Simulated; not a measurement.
**BSi+ (triplet): PBE, BLYP, r2SCAN, B97M-V, PBE0, B3LYP, wB97M-V, B2PLYP over vertical gaps between states, def2-QZVPP**

How well do these functionals follow the top wave-function level for BSi+ (triplet) over vertical gaps between states?

The runs use an electronic-structure code, Gaussian basis; def2-QZVPP, all electrons in the functionals, frozen cores in the correlation of double hybrids and RPA.

The runs, in order: PBE, BLYP, r2SCAN, B97M-V, PBE0, B3LYP, wB97M-V, B2PLYP, at charge 1, triplet; charge 1, singlet; charge 1, quintet.

2 further runs of the same task are left out: 2 set aside as unsound or not needed.

## (1) What is computed

The geometry is a PBE0/def2-TZVP stationary point (not a proven minimum).

2 atoms, charge 1, spin multiplicity 3.

Atoms are counted from 1 here; the program's logs count them from 0.

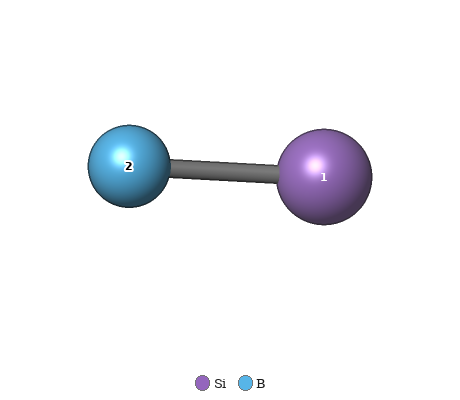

The geometry (silicon purple, boron blue); atoms are numbered from 1 in the order of the file.

No dispersion term is added; B97M-V, wB97M-V hold VV10 nonlocal correlation. B3LYP takes the VWN-RPA correlation.

The geometry shown and the zero of energy belong to the point charge 1, triplet. The yardstick, UCCSD(T), and other wave-function levels (R restricted, U unrestricted, valence and pair active spaces) come from earlier runs.

## (2) PBE, charge 1, triplet

Input file in.yaml:

```yaml
crystal:
  periodic: [false, false, false]
  atoms:
    - {symbol: Si, position_ang: [0.000000, 0.000000, 0.000000]}
    - {symbol: B, position_ang: [0.000000, 0.000000, 2.094900]}
basis:
  gaussian: {orbitals: "def2-QZVPP.json"}
total_charge: 1
magnetization: {spin_polarized: true, initial_magnetization: 2}
hamiltonian: {xc: {name: PBE}}
output: {orbitals: {seedname: orbitals}}
```

Started as:

```bash
$ dft run in.yaml --threads 1 --pin off --events-out ev --progress --plain --max-ram 2393MiB
```

Output:

```text
Functional definition: PBE
  name "PBE"
  cite "Perdew, Burke & Ernzerhof, Phys. Rev. Lett. 77, 3865 (1996) doi:10.1103/PhysRevLett.77.3865"
  parent pbe
  parameter kappa = 0.804
  parameter beta = 0.06672455060314922
  exchange = pbe_x(kappa = kappa, mu = beta*pi^2/3)
  correlation = pbe_c(beta = beta)
546 factors; their error is unknown
mean field evaluation 1: about -8531.9180 eV, gradient 1.9e1 eV
mean field evaluation 2: about -8520.4429 eV, gradient 3.6e1 eV
mean field evaluation 4: about -8534.7472 eV, gradient 2.5e0 eV
mean field evaluation 8: about -8534.8081 eV, gradient 1.1e-1 eV
mean field evaluation 16: about -8534.8067 eV, gradient 9.2e-3 eV
mean field evaluation 32: about -8534.9351 eV, gradient 4.3e-5 eV
mean field evaluation 64: about -8534.8067 eV, gradient 4.7e-2 eV
mean field evaluation 96: about -8534.9249 eV, gradient 8.1e-1 eV
mean field -8534.93514234 eV, -313.6530812942 hartree, gradient 6.1e-6 eV, S^2 2.013399; 12 other end points of the search recorded, 0 dependent functions left out
reference -8534.93518468 eV, -313.6530828500 hartree; 10, 8 occupied and 117, 119 virtual orbitals, 546 factors
Total energy: -8534.93518468 eV, -313.6530828500 hartree
```

It took 21 s on 1 thread of Arm Neoverse N1, shared host.

From the report: ⟨S²⟩ of the determinant 2.013 (pure triplet: 2.00).

## (3) PBE, charge 1, singlet

Changes to in.yaml since step 2:

```diff
@@ -8,3 +8,3 @@
 total_charge: 1
-magnetization: {spin_polarized: true, initial_magnetization: 2}
+magnetization: {spin_polarized: true, initial_magnetization: 0}
 hamiltonian: {xc: {name: PBE}}
```

Launched as before.

Output (excerpt; [...] marks lines left out):

```text
Functional definition: PBE
  name "PBE"
  cite "Perdew, Burke & Ernzerhof, Phys. Rev. Lett. 77, 3865 (1996) doi:10.1103/PhysRevLett.77.3865"
  parent pbe
[...]
546 factors; their error is unknown
[...]
mean field -8534.75723117 eV, -313.6465431791 hartree, gradient 1.5e-6 eV, S^2 1.013915; 14 other end points of the search recorded, 0 dependent functions left out
reference -8534.75727124 eV, -313.6465446517 hartree; 9, 9 occupied and 118, 118 virtual orbitals, 546 factors
Total energy: -8534.75727124 eV, -313.6465446517 hartree
```

It took 39 s on 1 thread of Arm Neoverse N1, shared host.

From the report: ⟨S²⟩ of the determinant 1.014 (pure singlet: 0.00). The determinant is far from a pure spin state, so its energy mixes those of several spin states (harmless only where they are near-degenerate, as at dissociation).

From charge 1, triplet: +0.178 eV.

## (4) PBE, charge 1, quintet

Changes to in.yaml since step 3:

```diff
@@ -8,3 +8,3 @@
 total_charge: 1
-magnetization: {spin_polarized: true, initial_magnetization: 0}
+magnetization: {spin_polarized: true, initial_magnetization: 4}
 hamiltonian: {xc: {name: PBE}}
```

Launched as before.

Output:

```text
Functional definition: PBE
  name "PBE"
  cite "Perdew, Burke & Ernzerhof, Phys. Rev. Lett. 77, 3865 (1996) doi:10.1103/PhysRevLett.77.3865"
  parent pbe
  parameter kappa = 0.804
  parameter beta = 0.06672455060314922
  exchange = pbe_x(kappa = kappa, mu = beta*pi^2/3)
  correlation = pbe_c(beta = beta)
546 factors; their error is unknown
mean field evaluation 1: about -8528.9135 eV, gradient 2.3e1 eV
mean field evaluation 2: about -8510.8458 eV, gradient 4.3e1 eV
mean field evaluation 4: about -8533.2340 eV, gradient 2.9e0 eV
mean field evaluation 8: about -8533.2785 eV, gradient 1.4e-1 eV
mean field evaluation 16: about -8533.2764 eV, gradient 1.8e-5 eV
mean field -8533.27636736 eV, -313.5921224382 hartree, gradient 1.8e-5 eV, S^2 6.000822; 0 other end points of the search recorded, 0 dependent functions left out
reference -8533.27641458 eV, -313.5921241732 hartree; 11, 7 occupied and 116, 120 virtual orbitals, 546 factors
Total energy: -8533.27641458 eV, -313.5921241732 hartree
```

It took 3.6 s on 1 thread of Arm Neoverse N1, shared host.

From the report: ⟨S²⟩ of the determinant 6.001 (pure quintet: 6.00).

From charge 1, triplet: +1.659 eV.

## (5) BLYP, charge 1, triplet

Changes to in.yaml since step 4:

```diff
@@ -8,4 +8,3 @@
 total_charge: 1
-magnetization: {spin_polarized: true, initial_magnetization: 4}
-hamiltonian: {xc: {name: PBE}}
-output: {orbitals: {seedname: orbitals}}
+magnetization: {spin_polarized: true, initial_magnetization: 2}
+hamiltonian: {xc: {name: BLYP}}
```

Same command.

Output (excerpt; [...] marks lines left out):

```text
Functional definition: BLYP
  name "BLYP"
  cite "Becke, Phys. Rev. A 38, 3098 (1988) doi:10.1103/PhysRevA.38.3098"
  cite "Lee, Yang & Parr, Phys. Rev. B 37, 785 (1988) doi:10.1103/PhysRevB.37.785"
[...]
546 factors; their error is unknown
[...]
mean field -8540.25140612 eV, -313.8484503845 hartree, gradient 7.0e-6 eV, S^2 2.003183; 7 other end points of the search recorded, 0 dependent functions left out
reference -8540.25166958 eV, -313.8484600664 hartree; 10, 8 occupied and 117, 119 virtual orbitals, 546 factors
Total energy: -8540.25166958 eV, -313.8484600664 hartree
```

Run time: 22 s. Hardware: 1 thread of Arm Neoverse N1, shared host.

From the report: ⟨S²⟩ of the determinant 2.003 (pure triplet: 2.00).

## (6) BLYP, charge 1, singlet

Changes to in.yaml since step 5:

```diff
@@ -8,3 +8,3 @@
 total_charge: 1
-magnetization: {spin_polarized: true, initial_magnetization: 2}
+magnetization: {spin_polarized: true, initial_magnetization: 0}
 hamiltonian: {xc: {name: BLYP}}
```

Same command.

Output (excerpt; [...] marks lines left out):

```text
Functional definition: BLYP
  name "BLYP"
  cite "Becke, Phys. Rev. A 38, 3098 (1988) doi:10.1103/PhysRevA.38.3098"
  cite "Lee, Yang & Parr, Phys. Rev. B 37, 785 (1988) doi:10.1103/PhysRevB.37.785"
[...]
546 factors; their error is unknown
[...]
mean field -8540.10364845 eV, -313.8430203903 hartree, gradient 3.0e-6 eV, S^2 1.010867; 17 other end points of the search recorded, 0 dependent functions left out
reference -8540.10391125 eV, -313.8430300480 hartree; 9, 9 occupied and 118, 118 virtual orbitals, 546 factors
Total energy: -8540.10391125 eV, -313.8430300480 hartree
```

Run time: 55 s. Hardware: 1 thread of Arm Neoverse N1, shared host.

From the report: ⟨S²⟩ of the determinant 1.011 (pure singlet: 0.00). The determinant is far from a pure spin state, so its energy mixes those of several spin states (harmless only where they are near-degenerate, as at dissociation).

From charge 1, triplet: +0.148 eV.

## (7) BLYP, charge 1, quintet

Changes to in.yaml since step 6:

```diff
@@ -8,3 +8,3 @@
 total_charge: 1
-magnetization: {spin_polarized: true, initial_magnetization: 0}
+magnetization: {spin_polarized: true, initial_magnetization: 4}
 hamiltonian: {xc: {name: BLYP}}
```

Same command.

Output:

```text
Functional definition: BLYP
  name "BLYP"
  cite "Becke, Phys. Rev. A 38, 3098 (1988) doi:10.1103/PhysRevA.38.3098"
  cite "Lee, Yang & Parr, Phys. Rev. B 37, 785 (1988) doi:10.1103/PhysRevB.37.785"
  parameter beta = 0.0042
  parameter a = 0.04918
  parameter b = 0.132
  parameter c = 0.2533
  parameter d = 0.349
  exchange = b88_x(beta = beta)
  correlation = lyp_c(a = a, b = b, c = c, d = d)
546 factors; their error is unknown
mean field evaluation 1: about -8533.3441 eV, gradient 2.4e1 eV
mean field evaluation 2: about -8514.1539 eV, gradient 4.5e1 eV
mean field evaluation 4: about -8538.2038 eV, gradient 2.5e0 eV
mean field evaluation 8: about -8538.2281 eV, gradient 8.7e-3 eV
mean field evaluation 16: about -8538.2263 eV, gradient 2.4e-5 eV
mean field -8538.22627217 eV, -313.7740280846 hartree, gradient 2.4e-5 eV, S^2 6.000844; 0 other end points of the search recorded, 0 dependent functions left out
reference -8538.22654019 eV, -313.7740379343 hartree; 11, 7 occupied and 116, 120 virtual orbitals, 546 factors
Total energy: -8538.22654019 eV, -313.7740379343 hartree
```

It took 3.8 s on 1 thread of Arm Neoverse N1, shared host.

From the report: ⟨S²⟩ of the determinant 6.001 (pure quintet: 6.00).

From charge 1, triplet: +2.025 eV.

## (8) r2SCAN, charge 1, triplet

Changes to in.yaml since step 7:

```diff
@@ -8,3 +8,3 @@
 total_charge: 1
-magnetization: {spin_polarized: true, initial_magnetization: 4}
-hamiltonian: {xc: {name: BLYP}}
+magnetization: {spin_polarized: true, initial_magnetization: 2}
+hamiltonian: {xc: {name: r2SCAN}}
```

Same command.

Output (excerpt; [...] marks lines left out):

```text
Functional definition: r2SCAN
  name "r2SCAN"
  cite "Furness, Kaplan, Ning, Perdew & Sun, J. Phys. Chem. Lett. 11, 8208 (2020) doi:10.1021/acs.jpclett.0c02405"
  cite "Furness, Kaplan, Ning, Perdew & Sun, J. Phys. Chem. Lett. 11, 9248 (2020) doi:10.1021/acs.jpclett.0c03077"
  parent r2scan
[...]
546 factors; their error is unknown
[...]
mean field -8538.72062855 eV, -313.7921953465 hartree, gradient 2.3e-6 eV, S^2 2.067670; 11 other end points of the search recorded, 0 dependent functions left out
reference -8538.72064450 eV, -313.7921959326 hartree; 10, 8 occupied and 117, 119 virtual orbitals, 546 factors
Total energy: -8538.72064450 eV, -313.7921959326 hartree
```

It took 50 s on 1 thread of Arm Neoverse N1, shared host.

From the report: ⟨S²⟩ of the determinant 2.068 (pure triplet: 2.00).

## (9) r2SCAN, charge 1, singlet

Changes to in.yaml since step 8:

```diff
@@ -8,3 +8,3 @@
 total_charge: 1
-magnetization: {spin_polarized: true, initial_magnetization: 2}
+magnetization: {spin_polarized: true, initial_magnetization: 0}
 hamiltonian: {xc: {name: r2SCAN}}
```

Launched as before.

Output (excerpt; [...] marks lines left out):

```text
Functional definition: r2SCAN
  name "r2SCAN"
  cite "Furness, Kaplan, Ning, Perdew & Sun, J. Phys. Chem. Lett. 11, 8208 (2020) doi:10.1021/acs.jpclett.0c02405"
  cite "Furness, Kaplan, Ning, Perdew & Sun, J. Phys. Chem. Lett. 11, 9248 (2020) doi:10.1021/acs.jpclett.0c03077"
  parent r2scan
[...]
546 factors; their error is unknown
[...]
mean field -8538.51389502 eV, -313.7845980292 hartree, gradient 2.9e-6 eV, S^2 1.028258; 16 other end points of the search recorded, 0 dependent functions left out
reference -8538.51391061 eV, -313.7845986025 hartree; 9, 9 occupied and 118, 118 virtual orbitals, 546 factors
Total energy: -8538.51391061 eV, -313.7845986025 hartree
```

It took 1.9 min on 1 thread of Arm Neoverse N1, shared host; peak memory 0.26 GiB.

From the report: ⟨S²⟩ of the determinant 1.028 (pure singlet: 0.00). The determinant is far from a pure spin state, so its energy mixes those of several spin states (harmless only where they are near-degenerate, as at dissociation).

From charge 1, triplet: +0.207 eV.

## (10) r2SCAN, charge 1, quintet

Changes to in.yaml since step 9:

```diff
@@ -8,3 +8,3 @@
 total_charge: 1
-magnetization: {spin_polarized: true, initial_magnetization: 0}
+magnetization: {spin_polarized: true, initial_magnetization: 4}
 hamiltonian: {xc: {name: r2SCAN}}
```

Same command.

Output:

```text
Functional definition: r2SCAN
  name "r2SCAN"
  cite "Furness, Kaplan, Ning, Perdew & Sun, J. Phys. Chem. Lett. 11, 8208 (2020) doi:10.1021/acs.jpclett.0c02405"
  cite "Furness, Kaplan, Ning, Perdew & Sun, J. Phys. Chem. Lett. 11, 9248 (2020) doi:10.1021/acs.jpclett.0c03077"
  parent r2scan
  parameter k0 = 0.174
  parameter k1 = 0.065
  parameter a1 = 4.9479
  exchange = r2scan_x(k0 = k0, k1 = k1, a1 = a1)
  correlation = r2scan_c
546 factors; their error is unknown
mean field evaluation 1: about -8534.0281 eV, gradient 2.0e1 eV
mean field evaluation 2: about -8521.2531 eV, gradient 3.7e1 eV
mean field evaluation 4: about -8537.2653 eV, gradient 2.7e0 eV
mean field evaluation 8: about -8537.3137 eV, gradient 1.4e-1 eV
mean field evaluation 16: about -8537.3138 eV, gradient 3.2e-5 eV
mean field -8537.31382636 eV, -313.7404963196 hartree, gradient 4.7e-5 eV, S^2 6.001672; 0 other end points of the search recorded, 0 dependent functions left out
reference -8537.31384434 eV, -313.7404969803 hartree; 11, 7 occupied and 116, 120 virtual orbitals, 546 factors
Total energy: -8537.31384434 eV, -313.7404969803 hartree
```

It took 7.5 s on 1 thread of Arm Neoverse N1, shared host.

From the report: ⟨S²⟩ of the determinant 6.002 (pure quintet: 6.00).

From charge 1, triplet: +1.407 eV.

## (11) B97M-V, charge 1, triplet

Changes to in.yaml since step 10:

```diff
@@ -8,3 +8,3 @@
 total_charge: 1
-magnetization: {spin_polarized: true, initial_magnetization: 4}
-hamiltonian: {xc: {name: r2SCAN}}
+magnetization: {spin_polarized: true, initial_magnetization: 2}
+hamiltonian: {xc: {name: B97M-V}}
```

The command is unchanged.

Output (excerpt; [...] marks lines left out):

```text
Functional definition: B97M-V
  name "B97M-V"
  cite "Mardirossian & Head-Gordon, J. Chem. Phys. 142, 074111 (2015) doi:10.1063/1.4907719"
  cite "Becke, J. Chem. Phys. 107, 8554 (1997) doi:10.1063/1.475007"
  cite "Vydrov & Van Voorhis, J. Chem. Phys. 133, 244103 (2010) doi:10.1063/1.3521275"
  # Of w^i u^j: cxij and so on, Table III.
[...]
  gx(w, u) = cx00 + cx01*u + cx02*u^2 + (cx10 + cx11*u)*w
  gss(w, u) = css00 + css02*u^2 + css10*w + (css32*w^3 + css42*w^4)*u^2
  gos(w, u) = cos00 + cos01*u + cos03*u^3 + cos10*w + cos32*w^3*u^2
[...]
      + integral(e_c_pw_mod_opposite_spin*gos(b97_w_opposite, b97_u_opposite)) + vv10(b, c)
546 factors; their error is unknown
[...]
mean field -8538.30082487 eV, -313.7767678459 hartree, gradient 1.9e-6 eV, S^2 2.003928; 10 other end points of the search recorded, 0 dependent functions left out
reference -8538.30088562 eV, -313.7767700782 hartree; 10, 8 occupied and 117, 119 virtual orbitals, 546 factors
Total energy: -8538.30088562 eV, -313.7767700782 hartree
```

Wall time 67 s (1 thread of Arm Neoverse N1, shared host); peak memory 0.27 GiB.

From the report: ⟨S²⟩ of the determinant 2.004 (pure triplet: 2.00).

## (12) B97M-V, charge 1, singlet

Changes to in.yaml since step 11:

```diff
@@ -8,3 +8,3 @@
 total_charge: 1
-magnetization: {spin_polarized: true, initial_magnetization: 2}
+magnetization: {spin_polarized: true, initial_magnetization: 0}
 hamiltonian: {xc: {name: B97M-V}}
```

Launched as before.

Output (excerpt; [...] marks lines left out):

```text
Functional definition: B97M-V
  name "B97M-V"
  cite "Mardirossian & Head-Gordon, J. Chem. Phys. 142, 074111 (2015) doi:10.1063/1.4907719"
  cite "Becke, J. Chem. Phys. 107, 8554 (1997) doi:10.1063/1.475007"
  cite "Vydrov & Van Voorhis, J. Chem. Phys. 133, 244103 (2010) doi:10.1063/1.3521275"
  # Of w^i u^j: cxij and so on, Table III.
[...]
  gx(w, u) = cx00 + cx01*u + cx02*u^2 + (cx10 + cx11*u)*w
  gss(w, u) = css00 + css02*u^2 + css10*w + (css32*w^3 + css42*w^4)*u^2
  gos(w, u) = cos00 + cos01*u + cos03*u^3 + cos10*w + cos32*w^3*u^2
[...]
      + integral(e_c_pw_mod_opposite_spin*gos(b97_w_opposite, b97_u_opposite)) + vv10(b, c)
546 factors; their error is unknown
[...]
mean field -8538.01331285 eV, -313.7662019738 hartree, gradient 1.2e-6 eV, S^2 1.012016; 19 other end points of the search recorded, 0 dependent functions left out
reference -8538.01337108 eV, -313.7662041138 hartree; 9, 9 occupied and 118, 118 virtual orbitals, 546 factors
Total energy: -8538.01337108 eV, -313.7662041138 hartree
```

Wall time 3 min (1 thread of Arm Neoverse N1, shared host); peak memory 0.3 GiB.

From the report: ⟨S²⟩ of the determinant 1.012 (pure singlet: 0.00). The determinant is far from a pure spin state, so its energy mixes those of several spin states (harmless only where they are near-degenerate, as at dissociation).

From charge 1, triplet: +0.288 eV.

## (13) B97M-V, charge 1, quintet

Changes to in.yaml since step 12:

```diff
@@ -8,3 +8,3 @@
 total_charge: 1
-magnetization: {spin_polarized: true, initial_magnetization: 0}
+magnetization: {spin_polarized: true, initial_magnetization: 4}
 hamiltonian: {xc: {name: B97M-V}}
```

Launched as before.

Output (excerpt; [...] marks lines left out):

```text
Functional definition: B97M-V
  name "B97M-V"
  cite "Mardirossian & Head-Gordon, J. Chem. Phys. 142, 074111 (2015) doi:10.1063/1.4907719"
  cite "Becke, J. Chem. Phys. 107, 8554 (1997) doi:10.1063/1.475007"
  cite "Vydrov & Van Voorhis, J. Chem. Phys. 133, 244103 (2010) doi:10.1063/1.3521275"
  # Of w^i u^j: cxij and so on, Table III.
[...]
  gx(w, u) = cx00 + cx01*u + cx02*u^2 + (cx10 + cx11*u)*w
  gss(w, u) = css00 + css02*u^2 + css10*w + (css32*w^3 + css42*w^4)*u^2
  gos(w, u) = cos00 + cos01*u + cos03*u^3 + cos10*w + cos32*w^3*u^2
[...]
      + integral(e_c_pw_mod_opposite_spin*gos(b97_w_opposite, b97_u_opposite)) + vv10(b, c)
546 factors; their error is unknown
[...]
mean field -8536.59571724 eV, -313.7141062960 hartree, gradient 8.5e-5 eV, S^2 6.002458; 0 other end points of the search recorded, 0 dependent functions left out
reference -8536.59578342 eV, -313.7141087283 hartree; 11, 7 occupied and 116, 120 virtual orbitals, 546 factors
Total energy: -8536.59578342 eV, -313.7141087283 hartree
```

It took 12 s on 1 thread of Arm Neoverse N1, shared host.

From the report: ⟨S²⟩ of the determinant 6.002 (pure quintet: 6.00).

From charge 1, triplet: +1.705 eV.

## (14) PBE0, charge 1, triplet

Changes to in.yaml since step 13:

```diff
@@ -8,3 +8,4 @@
 total_charge: 1
-magnetization: {spin_polarized: true, initial_magnetization: 4}
-hamiltonian: {xc: {name: B97M-V}}
+magnetization: {spin_polarized: true, initial_magnetization: 2}
+hamiltonian: {xc: {name: PBE0}}
+output: {orbitals: {seedname: orbitals}}
```

Same command.

Output (excerpt; [...] marks lines left out):

```text
Functional definition: PBE0
  name "PBE0"
  cite "Adamo & Barone, J. Chem. Phys. 110, 6158 (1999) doi:10.1063/1.478522"
  cite "Perdew, Burke & Ernzerhof, Phys. Rev. Lett. 77, 3865 (1996) doi:10.1103/PhysRevLett.77.3865"
  parent pbe
[...]
566 factors; their error is unknown
[...]
mean field -8535.65185075 eV, -313.6794198425 hartree, gradient 1.3e-6 eV, S^2 2.006246; 5 other end points of the search recorded, 0 dependent functions left out
reference -8535.65188246 eV, -313.6794210077 hartree; 10, 8 occupied and 117, 119 virtual orbitals, 566 factors
Total energy: -8535.65188246 eV, -313.6794210077 hartree
```

It took 18 s on 1 thread of Arm Neoverse N1, shared host; peak memory 0.25 GiB.

From the report: ⟨S²⟩ of the determinant 2.006 (pure triplet: 2.00).

## (15) PBE0, charge 1, singlet

Changes to in.yaml since step 14:

```diff
@@ -8,3 +8,3 @@
 total_charge: 1
-magnetization: {spin_polarized: true, initial_magnetization: 2}
+magnetization: {spin_polarized: true, initial_magnetization: 0}
 hamiltonian: {xc: {name: PBE0}}
```

Same command.

Output (excerpt; [...] marks lines left out):

```text
Functional definition: PBE0
  name "PBE0"
  cite "Adamo & Barone, J. Chem. Phys. 110, 6158 (1999) doi:10.1063/1.478522"
  cite "Perdew, Burke & Ernzerhof, Phys. Rev. Lett. 77, 3865 (1996) doi:10.1103/PhysRevLett.77.3865"
  parent pbe
[...]
566 factors; their error is unknown
[...]
mean field -8535.48903617 eV, -313.6734365169 hartree, gradient 9.2e-6 eV, S^2 1.021029; 9 other end points of the search recorded, 0 dependent functions left out
reference -8535.48906645 eV, -313.6734376297 hartree; 9, 9 occupied and 118, 118 virtual orbitals, 566 factors
Total energy: -8535.48906645 eV, -313.6734376297 hartree
```

Wall time 30 s (1 thread of Arm Neoverse N1, shared host).

From the report: ⟨S²⟩ of the determinant 1.021 (pure singlet: 0.00). The determinant is far from a pure spin state, so its energy mixes those of several spin states (harmless only where they are near-degenerate, as at dissociation).

From charge 1, triplet: +0.163 eV.

## (16) PBE0, charge 1, quintet

Changes to in.yaml since step 15:

```diff
@@ -8,3 +8,3 @@
 total_charge: 1
-magnetization: {spin_polarized: true, initial_magnetization: 0}
+magnetization: {spin_polarized: true, initial_magnetization: 4}
 hamiltonian: {xc: {name: PBE0}}
```

Launched as before.

Output:

```text
Functional definition: PBE0
  name "PBE0"
  cite "Adamo & Barone, J. Chem. Phys. 110, 6158 (1999) doi:10.1063/1.478522"
  cite "Perdew, Burke & Ernzerhof, Phys. Rev. Lett. 77, 3865 (1996) doi:10.1103/PhysRevLett.77.3865"
  parent pbe
  parameter a = 0.25
  parameter kappa = 0.804
  parameter beta = 0.06672455060314922
  exchange = (1 - a)*pbe_x(kappa = kappa, mu = beta*pi^2/3) + a*exact_x
  correlation = pbe_c(beta = beta)
566 factors; their error is unknown
mean field evaluation 1: about -8531.7456 eV, gradient 1.7e1 eV
mean field evaluation 2: about -8526.7704 eV, gradient 2.7e1 eV
mean field evaluation 4: about -8533.8885 eV, gradient 1.2e0 eV
mean field evaluation 8: about -8533.8976 eV, gradient 1.5e-2 eV
mean field evaluation 16: about -8533.9030 eV, gradient 5.4e-5 eV
mean field -8533.90297992 eV, -313.6151500250 hartree, gradient 1.1e-5 eV, S^2 6.001160; 1 other end points of the search recorded, 0 dependent functions left out
reference -8533.90301570 eV, -313.6151513396 hartree; 11, 7 occupied and 116, 120 virtual orbitals, 566 factors
Total energy: -8533.90301570 eV, -313.6151513396 hartree
```

Run time: 4.7 s. Hardware: 1 thread of Arm Neoverse N1, shared host.

From the report: ⟨S²⟩ of the determinant 6.001 (pure quintet: 6.00).

From charge 1, triplet: +1.749 eV.

[end of part 1 of 2]
